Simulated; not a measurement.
## LiNbO2: single-point calculation

- system: LiNbO2 (P6₃/mmc, 8 atoms in the cell)
- method: DFT r2SCAN, scalar-relativistic, plane waves, PAW, no spin polarisation

The structure derives from an entry of the Crystallography Open Database. Figures and captions count atoms from 1; the log counts them from 0 in places.

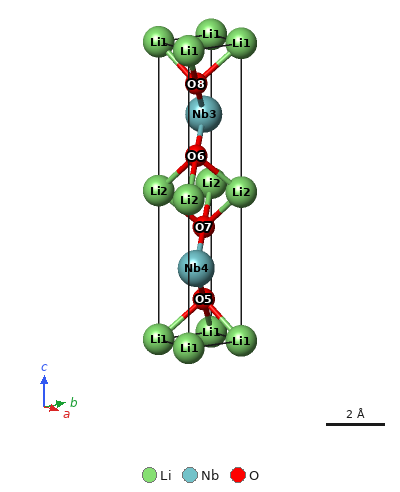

The input geometry (ball-and-stick view of the cell of the calculation, seen slightly off an axis; atoms are numbered from 1 in the order of the input). An atom can appear more than once, as a periodic image.

Input file:
```yaml
crystal:
  lattice:
    - [2.921, 0.0, 0.0]
    - [-1.4605, 2.5296602045, 0.0]
    - [0.0, 0.0, 10.459]
  atoms:
    - { symbol: Li, position: [0.0, 0.0, 0.0] }
    - { symbol: Li, position: [0.0, 0.0, 0.5] }
    - { symbol: Nb, position: [0.3333333333, 0.6666666667, 0.75] }
    - { symbol: Nb, position: [0.6666666667, 0.3333333333, 0.25] }
    - { symbol: O, position: [0.3333333333, 0.6666666667, 0.1285] }
    - { symbol: O, position: [0.6666666667, 0.3333333333, 0.6285] }
    - { symbol: O, position: [0.3333333333, 0.6666666667, 0.3715] }
    - { symbol: O, position: [0.6666666667, 0.3333333333, 0.8715] }
basis:
  ecutwfc: 500
kpoints:
  mp_grid: { grid: [6, 6, 2] }
hamiltonian:
  xc: r2scan
scf:
  occupations: { method: gaussian, width: 0.1 }
output:
  forces: true
  stress: true
  eigenvalues: true
```

Launch command:
```bash
dft run input.yaml --threads 2 --pin off --max-ram 5120MiB --backend cpu --events-out ev --progress --plain --runs-dir out
```

Log:
```
Engine: dft, aarch64-unknown-linux-gnu
Pseudopotentials: kind: paw
Pseudopotential: Li, paw, valence charge 3, recommended cutoff 500 eV (meta_gga), Li.paw
Pseudopotential: Nb, paw, valence charge 13, recommended cutoff 500 eV (meta_gga), Nb.paw
Pseudopotential: O, paw, valence charge 6, recommended cutoff 500 eV (meta_gga), O.paw
Functional definition: r2SCAN
  parameter k0 = 0.174
  parameter k1 = 0.065
  parameter a1 = 4.9479
  exchange = r2scan_x(k0 = k0, k1 = k1, a1 = a1)
  correlation = r2scan_c
Crystal: 8 atoms, lattice volume = 77.283 Å³
Basis set: ecut = 500 eV, 1983 PW (Γ), exchange–correlation on 96×96×320 points (64 copies of the dense FFT grid, shifted against one another)
Bands: 36, of which v1, the nominal top of the filled ones, is band 28 counted from 1 (27 counted from 0)
Symmetry: 24 space group operations
Space group: P63/mmc (ITA 194), of the structure as read, at distance tolerance 4.3e-5 Å
k-points: 14 of 72
Non-local potential: Li, projectors of the file, l = 0: 3, l = 1: 2, l = 2: 1
Non-local potential: Nb, projectors of the file, l = 0: 3, l = 1: 2, l = 2: 2, l = 3: 1
Non-local potential: O, projectors of the file, l = 0: 2, l = 1: 2, l = 2: 1
PAW form: soft (Blöchl's): semilocal exchange-correlation on the pseudo side does not see the compensation charge
PAW frozen core: Nb, regenerated for the run's functional (the file was generated under x = pbe(κ = 0.804, μ = 0.2195149727645171), c = pbe(β = 0.06672455060314922))
PAW frozen core: O, regenerated for the run's functional (the file was generated under x = pbe(κ = 0.804, μ = 0.2195149727645171), c = pbe(β = 0.06672455060314922))
PAW one-centre angular grid: Li, 302 points (default); XC on 327 of its mesh's 2665 points in the sphere
PAW one-centre angular grid: Nb, 590 points (default); XC on 160 Gauss nodes
PAW one-centre angular grid: O, 302 points (default); XC on 160 Gauss nodes
Initial density: superposition of atomic densities (neutral atoms: chi_scale 0, normalization atom), corrected by the library's trained network
Initial wavefunctions: pseudopotential atomic-orbital guess
Functional: x = r2scan, c = r2scan; τ floored in thin density (d = 2e-4 eV/Å³)
SCF iter   1: F=—  HF=-11821.986111 eV  |F-HF|=—  |Δ(HF+E_count)|=         —  Δρ=1.49e-2  dr2=1.47e-1  dr2_τ=3.63e-1  ethr=1.77e-3  ⟨swp⟩=5.9  Hψ=2012  notcnv=0
preconditioner: auto → Resta (q_TF=auto, 2.586 Å⁻¹)  ε∞=5.0  [insulator: Δε(μ)=1.787 eV  Ē_g=12.651 eV  σ=0.100 eV  W_gap=1.00  n_scr=26 (ndim 8)  ℏωp=25.3 eV  f_vac=0.000  D(μ)=0.00/eV (n_scr^D=0)  ε∞_Penn≈5.0]
SCF iter   2: F=—  HF=-11822.179439 eV  |F-HF|=—  |Δ(HF+E_count)|=   1.93e-1  Δρ=7.66e-3  dr2=1.64e-2  dr2_τ=5.33e-3  ethr=2.62e-4  ⟨swp⟩=2.0  Hψ=947  notcnv=0  defer=33
SCF iter   3: F=—  HF=-11822.184764 eV  |F-HF|=—  |Δ(HF+E_count)|=   5.33e-3  Δρ=2.88e-3  dr2=2.58e-3  dr2_τ=3.32e-4  ethr=2.93e-5  ⟨swp⟩=2.5  Hψ=653  notcnv=0  defer=33
SCF iter   4: F=—  HF=-11822.186056 eV  |F-HF|=—  |Δ(HF+E_count)|=   1.29e-3  Δρ=4.18e-4  dr2=7.51e-5  dr2_τ=1.27e-5  ethr=4.61e-6  ⟨swp⟩=2.9  Hψ=857  notcnv=0  defer=33
SCF iter   5: F=—  HF=-11822.186116 eV  |F-HF|=—  |Δ(HF+E_count)|=   6.03e-5  Δρ=8.93e-5  dr2=4.87e-6  dr2_τ=3.61e-7  ethr=1.34e-7  ⟨swp⟩=2.0  Hψ=664  notcnv=0  defer=33
SCF iter   6: F=—  HF=-11822.186120 eV  |F-HF|=—  |Δ(HF+E_count)|=   3.15e-6  Δρ=2.99e-5  dr2=6.70e-7  dr2_τ=3.82e-8  ethr=8.70e-9  ⟨swp⟩=2.0  Hψ=733  notcnv=0  defer=33
SCF iter   7: F=-11822.186120 eV  HF=-11822.186120 eV  |F-HF|=3.52e-9  |Δ(HF+E_count)|=   2.88e-8  Δρ=3.51e-6  dr2=7.18e-9  dr2_τ=9.33e-10  ethr=1.79e-10  ⟨swp⟩=8.9  Hψ=2067  notcnv=0
SCF 1 converged in 7 iterations: F = -11822.186120 eV  dr2 = 7.18e-9
  greatest PAW one-centre occupation: 1.000 electrons in one spin orbital (limit 2), on the Nb atom at site 3 (counted from 0), in its partial waves of l = 0
SCF converged after 7 iterations
Free energy (F): -11822.186120 eV
Harris-Foulkes:  -11822.186120 eV  (|F-HF|=3.52e-9)
Internal energy: -11822.186120 eV  (E = F + TS)
E sigma→0 (E₀):  -11822.186120 eV
Fermi energy:    14.470830 eV
--- Per-component energies (eV) ---
  E_band       = -386.213053
  E_kinetic    = 1549.107694
  E_local      = -3396.635961  (includes V_loc(G=0)·N_el)
  E_nonlocal   = 358.034896
  E_hartree    = 1186.588481
  E_xc         = -660.095545
  E_vxc        = -933.748550  (∫ρ·V_xc dr)
  E_paw        = -6863.214311  (= ΣΔE_a)
  E_vpaw       = -394.563150  (= ΣTr[D̂ρ^β])
  E_aug_tail   = 0.003858  (compensation charges beyond the density's cutoff)
  E_vtau       = 58.409075  (kinetic-family band-sum trace: ∫τ·v_τ [+ j·A + Jᵃ·Aᵃ] dr)
  E_ewald      = -3995.462605
  E_core_change = -0.512625  (= ΣΔE_core)
  E_smearing   = -0.000000  (= −TS)
  E_closure    = -0.000000  (closes the sum)
  Σ components = -11822.186120   (vs F -11822.186120, Δ=0.00e0)
--- Forces (eV/Å), atoms counted from 1 ---
  atom   1  Li     0.00000000    -0.00000000     0.00000000
  atom   2  Li     0.00000000    -0.00000000     0.00000000
  atom   3  Nb    -0.00000000     0.00000000     0.00000000
  atom   4  Nb     0.00000000    -0.00000000     0.00000000
  atom   5  O     -0.00000000    -0.00000000    -1.23328781
  atom   6  O      0.00000000     0.00000000    -1.23328781
  atom   7  O     -0.00000000    -0.00000000     1.23328781
  atom   8  O      0.00000000     0.00000000     1.23328781
  max |Σ_I F_I| component: 3.70e-17 eV/Å
--- Stress (GPa, compression-positive) ---
        0.236619      -0.000000       0.000000
        0.000000       0.236619       0.000000
        0.000000       0.000000       8.378124
  P = ⅓ Tr σ = 2.9505 GPa (29.505 kbar)
--- Band table (eV; the first three rows and the last of 14) ---
  k-point 0: bands = ["-44.2743", "-44.2743", "-34.3410", "-34.3407", "-19.9782", "-19.9769", "-19.0154", "-19.0154", "-19.0154", "-19.0154", "-8.4954", "-8.3497", "-7.1293", "-6.9403", "4.8496", "5.7232", "7.6230", "7.6230", "7.6562", "7.6562", "7.8360", "8.4083", "8.4083", "8.4767", "8.4767", "9.3308", "13.1941", "13.5958", "15.4461", "15.4461", "15.5249", "15.5249", "16.6440", "16.6614", "16.6762", "16.6762"]
  k-point 1: bands = ["-44.2743", "-44.2743", "-34.3409", "-34.3409", "-19.9776", "-19.9776", "-19.0154", "-19.0154", "-19.0154", "-19.0154", "-8.4273", "-8.4273", "-7.0302", "-7.0302", "5.2073", "5.2073", "7.6389", "7.6389", "7.6389", "7.6389", "8.4431", "8.4431", "8.4431", "8.4431", "8.6320", "8.6320", "13.4306", "13.4306", "15.4855", "15.4855", "15.4855", "15.4855", "16.6496", "16.6496", "16.7207", "16.7207"]
  k-point 2: bands = ["-44.2259", "-44.2258", "-34.3353", "-34.3351", "-19.8764", "-19.8749", "-19.4061", "-19.4060", "-19.0899", "-19.0899", "-8.1745", "-8.0279", "-7.2431", "-7.0730", "5.2008", "6.0656", "6.9663", "7.1207", "7.1227", "7.7018", "7.9016", "7.9926", "8.0049", "8.1251", "8.7626", "9.3787", "12.6381", "12.7592", "15.6758", "15.7047", "15.8289", "16.0183", "16.3107", "16.4179", "17.2230", "17.2821"]
  k-point 13: bands = ["-44.0525", "-44.0525", "-34.3154", "-34.3154", "-20.1563", "-20.1563", "-19.8666", "-19.8666", "-19.4987", "-19.4987", "-7.5960", "-7.5960", "-7.0650", "-7.0650", "5.2728", "5.2728", "6.5308", "6.5308", "6.7118", "6.7118", "7.2524", "7.2524", "8.1912", "8.1912", "8.2792", "8.2792", "12.6697", "12.6697", "15.3612", "15.3612", "17.9094", "17.9094", "17.9449", "17.9449", "18.2894", "18.2894"]
```

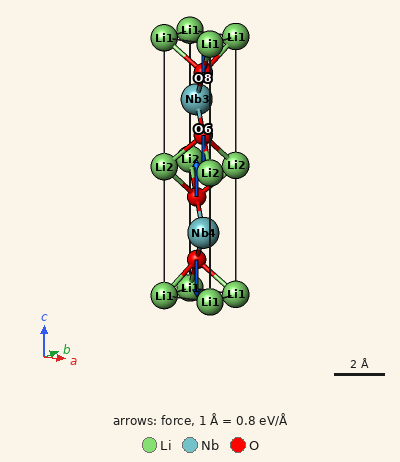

Forces on the atoms as blue arrows (ball-and-stick view of the cell of the calculation, seen slightly off an axis; atoms are numbered from 1 in the order of the input). The largest act on all 4 O atoms (1.23 eV/Å). The geometry is not a stationary point of this energy.

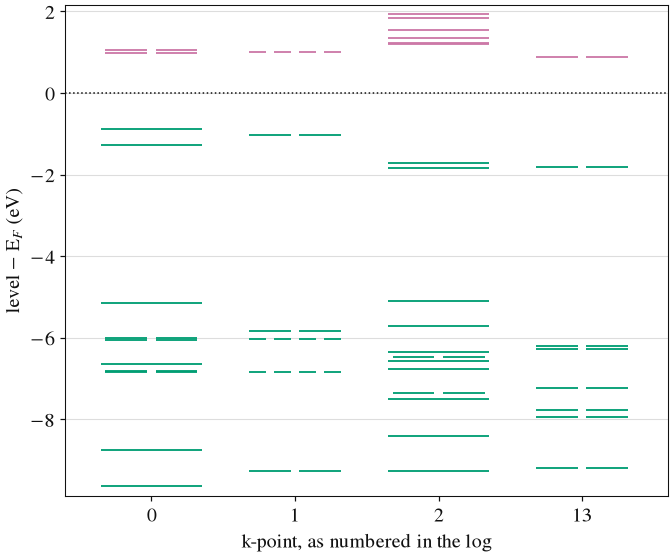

Kohn–Sham levels near the Fermi level (dotted) at the few k-points that the log prints; levels within 0.02 eV of each other stand side by side. Among these points the highest filled and lowest empty levels are 1.77 eV apart, which is the gap on the mesh.

Summary:

| quantity | value |
| --- | --- |
| outcome | converged |
| space group (tolerance 0.01 Å) | P6₃/mmc (194) |
| electrons treated | 56 |
| free energy | −11822.1861 eV |
| Fermi energy | 14.471 eV |
| gap on the k-point mesh | 1.76 eV |
| pressure | 2.95 GPa |
| largest force (length of the vector) | 1.233 eV/Å |
| hardware | 2 threads of Arm Neoverse V2, 24 GiB of memory available, shared host |
| wall time | 2.8 s (CPU time 5.3 s) |
| peak memory | 0.54 GiB |
